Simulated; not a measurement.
# Geometry relaxation, with input and output: VF2 (part 1 of 2)

VF2 (3 atoms in the cell), computed with DFT PBE, scalar-relativistic, plane waves, PAW, spin-polarised.

The structure was made by a generator, so it may or may not be a known phase. Figures and captions count atoms from 1; the log counts them from 0 in places.

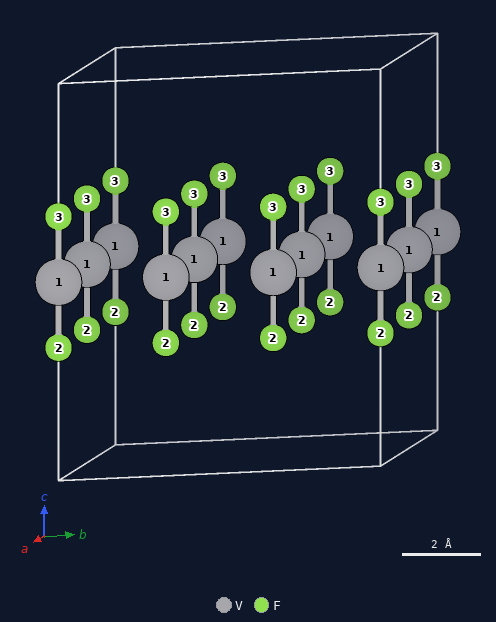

Figure 1. The starting structure (ball-and-stick view of the 2 × 3 repeat of the cell, with the vacuum cut short, seen slightly off an axis; atoms are numbered from 1 in the order of the input). Near neighbours in the crystal (not all of them lie inside the picture): V has 2 F at 1.73 Å; F has 1 V at 1.73 Å.

Input file:
```yaml
crystal:
  lattice:
    - [2.8863776517, 0.0, 0.0]
    - [-1.4431888259, 2.4996763713, 0.0]
    - [0.0, 0.0, 31.91740876]
  atoms:
    - { symbol: V, position: [0.0, 0.0, 0.2976432101], spin: 0.13 }
    - { symbol: F, position: [0.0, 0.0, 0.243549454] }
    - { symbol: F, position: [0.0, 0.0, 0.3517369661] }
  periodic: [true, true, false]
basis:
  ecutwfc: 420
kpoints:
  mp_grid: { grid: [18, 18, 1] }
hamiltonian:
  xc: pbe
scf:
  occupations: { method: gaussian, width: 0.1 }
output:
  forces: true
  stress: true
  eigenvalues: true
  populations: true
magnetization:
  spin_polarized: true
relax:
  adjacent_minimum: "off"
  f_tol: 0.01
  max_steps: 80
  cell: { stress_2d_tol: 0.02 }
```

Run on 1 thread of Arm Neoverse V1, 24 GiB of memory available, shared host.

Launch command:
```bash
dft run input.yaml --threads 1 --pin off --max-ram 2048MiB --backend cpu --events-out ev --progress --plain --runs-dir out
```

The program's output:
```
Engine: dft, aarch64-unknown-linux-gnu
Pseudopotentials: kind: paw
Pseudopotential: V, paw, valence charge 13, recommended cutoff 420 eV (normal), V.paw
Pseudopotential: F, paw, valence charge 7, recommended cutoff 420 eV (normal), F.paw
Functional definition: PBE
  parameter kappa = 0.804
  parameter beta = 0.06672455060314922
  exchange = pbe_x(kappa = kappa, mu = beta*pi^2/3)
  correlation = pbe_c(beta = beta)
Crystal: 3 atoms, lattice volume = 230.284 Å³
Basis set: ecut = 420 eV, 4487 PW (Γ), exchange–correlation on 40×40×432 points (8 copies of the dense FFT grid, shifted against one another)
Bands: 18, of which v1, the nominal top of the filled ones, is band 14 counted from 1 (13 counted from 0)
Symmetry: 24 space group operations
Space group: P6/mmm (ITA 191), of the structure as read, at distance tolerance 6.1e-5 Å
Magnetic group: BNS 191.233 (UNI 1463), of the structure as read, at distance tolerance 6.1e-5 Å
k-points: 37 of 324
Non-local potential: V, projectors of the file, l = 0: 3, l = 1: 2, l = 2: 3, l = 3: 1
Non-local potential: F, projectors of the file, l = 0: 2, l = 1: 2, l = 2: 1
PAW form: soft (Blöchl's): semilocal exchange-correlation on the pseudo side does not see the compensation charge
PAW one-centre angular grid: V, 590 points (default); XC on 64 Gauss nodes
PAW one-centre angular grid: F, 110 points (default); XC on 64 Gauss nodes
Initial density: superposition of atomic densities (neutral atoms: chi_scale 0, normalization atom)
Starting moments: Σ|m| = 0.13 μB on 1 of 3 sites
Initial wavefunctions: pseudopotential atomic-orbital guess
Functional: x = pbe(κ = 0.804, μ = 0.2195149727645171), c = pbe(β = 0.06672455060314922)
SCF iter   1: F=—  HF=-4531.117368 eV  |F-HF|=—  |Δ(HF+E_count)|=         —  Δρ=2.80e-2 (↑2.80e-2 ↓2.71e-2)  dr2=6.41e0  dr2_m=1.87e-3  M=0.093 μB ∫|m|=0.105 μB  β_m=0.30  ethr=3.10e-3  ⟨swp⟩=11.2  Hψ=9988  notcnv=0
Mixer restart at iter 1: flushing history
preconditioner: auto → LDOS  [metal: Δε(μ)=0.013 eV  Ē_g=8.488 eV  σ=0.100 eV  W_gap=0.07  n_scr=18 (ndim 8)  ℏωp=9.5 eV  f_vac=0.802  D(μ)=1.42/eV (n_scr^D=10)]
spin=Collinear: LDOS preconditioning applied to the charge; magnetization (m = ρ↑ − ρ↓) channel mixes plain (no charge-response kernel on spin).
SCF iter   2: F=—  HF=-4529.390300 eV  |F-HF|=—  |Δ(HF+E_count)|=    1.73e0  Δρ=9.88e-3 (↑9.88e-3 ↓9.30e-3)  dr2=6.81e-1  dr2_m=6.71e-4  M=0.110 μB ∫|m|=0.121 μB  β_m=0.37  ethr=3.10e-3  ⟨swp⟩=3.6  Hψ=3804  notcnv=0  defer=4
SCF iter   3: F=—  HF=-4529.200653 eV  |F-HF|=—  |Δ(HF+E_count)|=   1.90e-1  Δρ=4.05e-3 (↑4.05e-3 ↓3.88e-3)  dr2=5.39e-2  dr2_m=1.86e-4  M=0.119 μB ∫|m|=0.127 μB  β_m=0.56  ethr=2.52e-3  ⟨swp⟩=2.8  Hψ=2576  notcnv=0  defer=20
SCF iter   4: F=—  HF=-4529.296651 eV  |F-HF|=—  |Δ(HF+E_count)|=         —  Δρ=1.27e-3 (↑1.25e-3 ↓1.27e-3)  dr2=5.88e-3  dr2_m=5.18e-5  M=0.129 μB ∫|m|=0.135 μB  β_m=0.56  ethr=2.00e-4  ⟨swp⟩=3.1  Hψ=3005  notcnv=0  defer=20
SCF iter   5: F=—  HF=-4529.301871 eV  |F-HF|=—  |Δ(HF+E_count)|=   5.22e-3  Δρ=5.76e-4 (↑5.11e-4 ↓5.76e-4)  dr2=8.47e-4  dr2_m=1.28e-4  M=0.140 μB ∫|m|=0.146 μB  β_m=0.76  ethr=2.18e-5  ⟨swp⟩=2.5  Hψ=3049  notcnv=0  defer=20
SCF iter   6: F=—  HF=-4529.303733 eV  |F-HF|=—  |Δ(HF+E_count)|=   1.86e-3  Δρ=3.15e-4 (↑3.15e-4 ↓2.54e-4)  dr2=9.62e-5  dr2_m=1.42e-4  M=0.158 μB ∫|m|=0.164 μB  β_m=0.88  ethr=3.14e-6  ⟨swp⟩=3.4  Hψ=2341  notcnv=0  defer=21
SCF iter   7: F=—  HF=-4529.303849 eV  |F-HF|=—  |Δ(HF+E_count)|=   1.16e-4  Δρ=2.12e-4 (↑1.77e-4 ↓2.12e-4)  dr2=1.56e-5  dr2_m=7.65e-5  M=0.177 μB ∫|m|=0.184 μB  β_m=0.94  ethr=3.56e-7  ⟨swp⟩=3.1  Hψ=2699  notcnv=0  defer=22
SCF iter   8: F=—  HF=-4529.303584 eV  |F-HF|=—  |Δ(HF+E_count)|=   2.65e-4  Δρ=5.97e-5 (↑5.25e-5 ↓5.97e-5)  dr2=6.55e-6  dr2_m=3.83e-6  M=0.202 μB ∫|m|=0.210 μB  β_m=0.97  ethr=5.78e-8  ⟨swp⟩=3.0  Hψ=2767  notcnv=0  defer=22
SCF iter   9: F=—  HF=-4529.303595 eV  |F-HF|=—  |Δ(HF+E_count)|=   1.04e-5  Δρ=7.74e-6 (↑7.74e-6 ↓6.54e-6)  dr2=3.10e-7  dr2_m=9.18e-9  M=0.207 μB ∫|m|=0.216 μB  β_m=0.98  ethr=2.43e-8  ⟨swp⟩=3.8  Hψ=2890  notcnv=0  defer=22
SCF iter  10: F=—  HF=-4529.303596 eV  |F-HF|=—  |Δ(HF+E_count)|=   8.20e-7  Δρ=2.62e-6 (↑2.16e-6 ↓2.62e-6)  dr2=4.67e-8  dr2_m=3.05e-10  M=0.207 μB ∫|m|=0.216 μB  β_m=0.84  ethr=1.15e-9  ⟨swp⟩=3.1  Hψ=2761  notcnv=0  defer=22
SCF iter  11: F=-4529.303596 eV  HF=-4529.303596 eV  |F-HF|=3.87e-8  |Δ(HF+E_count)|=   6.85e-8  Δρ=8.42e-7 (↑7.29e-7 ↓8.42e-7)  dr2=4.84e-9  dr2_m=3.27e-11  M=0.207 μB ∫|m|=0.216 μB  ethr=1.73e-10  ⟨swp⟩=8.0  Hψ=7663  notcnv=0
SCF 1 converged in 11 iterations: F = -4529.303596 eV  dr2 = 4.84e-9
  greatest PAW one-centre occupation: 1.000 electrons in one spin orbital (limit 2), on the V atom at site 0 (counted from 0), in its partial waves of l = 0
relax step   1: F+E_penalty+E_count = -4529.30359572 eV  Δ(F+E_penalty+E_count) = +0.000e0 eV  max|allowed force component| = 1.286e-2 eV/Å  Δτ_max = 0.0000 Å  P = +0.078 N/m  Ω = 230.284 Å³  fix = [c, alpha, beta]  reactions: c +0.000 N/m  (11 SCF iters, dr2 threshold 1.00e-7 eV, accepted)
Crystal: 3 atoms, lattice volume = 230.610 Å³
Initial density: handed on by an earlier stage of this run
Starting moments: Σ|m| = 0.13 μB on 1 of 3 sites; this step starts from the density that it was given
Initial wavefunctions: those handed on with the density
iter 1 solved again at ethr=3.92e-8 eV; its pass at ethr=3.10e-3 eV (dr2=1.06e-5 eV) is discarded
SCF iter   1: F=—  HF=-4529.303346 eV  |F-HF|=—  |Δ(HF+E_count)|=         —  Δρ=5.52e-5 (↑5.52e-5 ↓2.98e-5)  dr2=1.12e-5  dr2_m=8.10e-7  M=0.208 μB ∫|m|=0.217 μB  β_m=0.65  ethr=3.92e-8  ⟨swp⟩=4.2  Hψ=10261  notcnv=0
preconditioner: auto → LDOS  [metal: Δε(μ)=0.032 eV  Ē_g=10.682 eV  σ=0.100 eV  W_gap=0.17  n_scr=16 (ndim 8)  ℏωp=10.7 eV  f_vac=0.809  D(μ)=1.73/eV (n_scr^D=10)]
spin=Collinear: LDOS preconditioning applied to the charge; magnetization (m = ρ↑ − ρ↓) channel mixes plain (no charge-response kernel on spin).
SCF iter   2: F=—  HF=-4529.303409 eV  |F-HF|=—  |Δ(HF+E_count)|=   6.29e-5  Δρ=1.72e-5 (↑1.72e-5 ↓1.72e-5)  dr2=9.62e-7  dr2_m=1.82e-7  M=0.208 μB ∫|m|=0.217 μB  β_m=0.50  ethr=3.92e-8  ⟨swp⟩=2.6  Hψ=2296  notcnv=0
SCF iter   3: F=—  HF=-4529.303411 eV  |F-HF|=—  |Δ(HF+E_count)|=   1.59e-6  Δρ=1.12e-5 (↑1.12e-5 ↓8.33e-6)  dr2=2.17e-7  dr2_m=1.16e-7  M=0.208 μB ∫|m|=0.217 μB  β_m=0.62  ethr=3.56e-9  ⟨swp⟩=3.0  Hψ=2431  notcnv=0
SCF iter   4: F=—  HF=-4529.303412 eV  |F-HF|=—  |Δ(HF+E_count)|=   8.49e-7  Δρ=4.15e-6 (↑4.15e-6 ↓3.87e-6)  dr2=2.19e-8  dr2_m=2.10e-8  M=0.209 μB ∫|m|=0.218 μB  β_m=0.75  ethr=8.02e-10  ⟨swp⟩=2.7  Hψ=2538  notcnv=0
SCF iter   5: F=—  HF=-4529.303412 eV  |F-HF|=—  |Δ(HF+E_count)|=   1.08e-7  Δρ=2.68e-6 (↑1.35e-6 ↓2.68e-6)  dr2=1.25e-8  dr2_m=5.15e-9  M=0.209 μB ∫|m|=0.218 μB  β_m=0.72  ethr=8.11e-11  ⟨swp⟩=3.0  Hψ=2776  notcnv=0
SCF iter   6: F=—  HF=-4529.303412 eV  |F-HF|=—  |Δ(HF+E_count)|=  8.49e-10  Δρ=1.54e-6 (↑1.15e-6 ↓1.54e-6)  dr2=2.69e-9  dr2_m=2.50e-9  M=0.209 μB ∫|m|=0.218 μB  β_m=0.86  ethr=4.63e-11  ⟨swp⟩=3.1  Hψ=2534  notcnv=0
SCF iter   7: F=-4529.303412 eV  HF=-4529.303412 eV  |F-HF|=5.39e-9  |Δ(HF+E_count)|=   5.25e-8  Δρ=4.39e-7 (↑3.73e-7 ↓4.39e-7)  dr2=2.69e-9  dr2_m=1.37e-11  M=0.209 μB ∫|m|=0.218 μB  ethr=9.96e-12  ⟨swp⟩=5.3  Hψ=6992  notcnv=0
SCF 2 converged in 7 iterations: F = -4529.303412 eV  dr2 = 2.69e-9
relax step   2: F+E_penalty+E_count = -4529.30341171 eV  Δ(F+E_penalty+E_count) = +1.840e-4 eV  max|allowed force component| = 5.539e-3 eV/Å  Δτ_max = 0.0002 Å  P = +0.018 N/m  Ω = 230.610 Å³  energy of the carried Pulay correction = -2.185e-4 eV  fix = [c, alpha, beta]  reactions: c +0.000 N/m  (7 SCF iters, dr2 threshold 1.03e-8 eV, accepted)
Initial wavefunctions: pseudopotential atomic-orbital guess (no wavefunctions were taken with the density)
iter 1 solved again at ethr=1.08e-6 eV; its pass at ethr=3.10e-3 eV (dr2=2.91e-4 eV) is discarded
SCF iter   1: F=—  HF=-4529.303427 eV  |F-HF|=—  |Δ(HF+E_count)|=         —  Δρ=6.56e-6 (↑6.56e-6 ↓6.42e-6)  dr2=1.98e-8  dr2_m=4.50e-11  M=0.209 μB ∫|m|=0.218 μB  β_m=0.65  ethr=1.08e-6  ⟨swp⟩=4.5  Hψ=15027  notcnv=0
eigensolver tolerance schedule: the retry pair's looser diagonalisation over-reported the residual by 14700.69 of it (diagonalisation noise at an unbounded share of the residual, at the tolerance the schedule requests for it); recorded, not acted on — ethr = c·dr2/N_el stays at c = 1.0e-1
preconditioner: auto → LDOS  [metal: Δε(μ)=0.033 eV  Ē_g=10.683 eV  σ=0.100 eV  W_gap=0.18  n_scr=16 (ndim 8)  ℏωp=10.7 eV  f_vac=0.809  D(μ)=1.72/eV (n_scr^D=10)]
spin=Collinear: LDOS preconditioning applied to the charge; magnetization (m = ρ↑ − ρ↓) channel mixes plain (no charge-response kernel on spin).
SCF iter   2: F=—  HF=-4529.303583 eV  |F-HF|=—  |Δ(HF+E_count)|=   1.56e-4  Δρ=2.46e-6 (↑2.46e-6 ↓2.41e-6)  dr2=9.35e-9  dr2_m=1.34e-11  M=0.209 μB ∫|m|=0.218 μB  β_m=0.47  ethr=7.33e-11  ⟨swp⟩=5.4  Hψ=4621  notcnv=0
SCF iter   3: F=—  HF=-4529.303595 eV  |F-HF|=—  |Δ(HF+E_count)|=   1.15e-5  Δρ=1.53e-6 (↑1.53e-6 ↓1.49e-6)  dr2=1.15e-9  dr2_m=1.20e-11  M=0.209 μB ∫|m|=0.218 μB  β_m=0.65  ethr=3.46e-11  ⟨swp⟩=2.1  Hψ=1881  notcnv=0
SCF iter   4: F=—  HF=-4529.303612 eV  |F-HF|=—  |Δ(HF+E_count)|=   1.68e-5  Δρ=1.73e-7 (↑1.73e-7 ↓1.32e-7)  dr2=9.19e-11  dr2_m=3.22e-12  M=0.209 μB ∫|m|=0.218 μB  β_m=0.61  ethr=4.25e-12  ⟨swp⟩=3.9  Hψ=3268  notcnv=0
SCF iter   5: F=—  HF=-4529.303610 eV  |F-HF|=—  |Δ(HF+E_count)|=   1.28e-6  Δρ=7.37e-8 (↑7.37e-8 ↓5.22e-8)  dr2=1.23e-11  dr2_m=2.00e-12  M=0.209 μB ∫|m|=0.218 μB  β_m=0.81  ethr=1.00e-12  ⟨swp⟩=3.2  Hψ=2449  notcnv=0
SCF iter   6: F=—  HF=-4529.303610 eV  |F-HF|=—  |Δ(HF+E_count)|=   4.08e-8  Δρ=2.40e-8 (↑2.40e-8 ↓1.57e-8)  dr2=6.57e-13  dr2_m=6.53e-13  M=0.209 μB ∫|m|=0.218 μB  β_m=0.88  ethr=1.00e-12  ⟨swp⟩=1.2  Hψ=1354  notcnv=0
SCF iter   7: F=-4529.303610 eV  HF=-4529.303610 eV  |F-HF|=3.27e-11  |Δ(HF+E_count)|=  7.18e-10  Δρ=1.96e-8 (↑1.71e-8 ↓1.96e-8)  dr2=1.33e-12  dr2_m=5.71e-14  M=0.209 μB ∫|m|=0.218 μB  ethr=1.00e-12  ⟨swp⟩=8.4  Hψ=8095  notcnv=0
SCF 3 converged in 7 iterations: F = -4529.303610 eV  dr2 = 1.33e-12
relax step   3: F+E_penalty+E_count = -4529.30361031 eV  Δ(F+E_penalty+E_count) = -1.986e-4 eV  max|allowed force component| = 5.494e-3 eV/Å  Δτ_max = 0.0000 Å  P = +0.025 N/m  Ω = 230.610 Å³  fix = [c, alpha, beta]  reactions: c +0.000 N/m  stress off target by 2.53e-2 N/m on what of the cell is left free  SCF on the basis re-selected at this cell (its energy is not comparable with the rows above)  (7 SCF iters)
basis re-selected at this cell: Δ(F+E_penalty+E_count) = -1.986e-4 eV, ΔP = +0.008 N/m vs the last step (what re-selecting the basis moved, of the pressure what is left beyond the Pulay correction that the steps carried, after the strain that the cell walked since its last selection, with what the two solves' SCF thresholds leave and, on support functions, any second-order correction that the steps lacked; it is no measure of the basis error at this ecutwfc). This SCF's stress stands 2.53e-2 N/m from its target on what of the cell is left free (relax.cell.stress_2d_tol is 2.00e-2 N/m) and its largest allowed force component is 5.49e-3 eV/Å (relax.f_tol is 1.00e-2 eV/Å): not within both, so this SCF does not close the relaxation
Crystal: 3 atoms, lattice volume = 230.747 Å³
Basis set: ecut = 420 eV, 4511 PW (Γ), exchange–correlation on 40×40×432 points (8 copies of the dense FFT grid, shifted against one another)
iter 1 solved again at ethr=8.78e-9 eV; its pass at ethr=3.10e-3 eV (dr2=2.37e-6 eV) is discarded
```

Cost: the PBE cell relaxation behind this (3 atoms in its input) took 2 min on one thread of Arm Neoverse V1. The machine was shared, and the program was a development build.
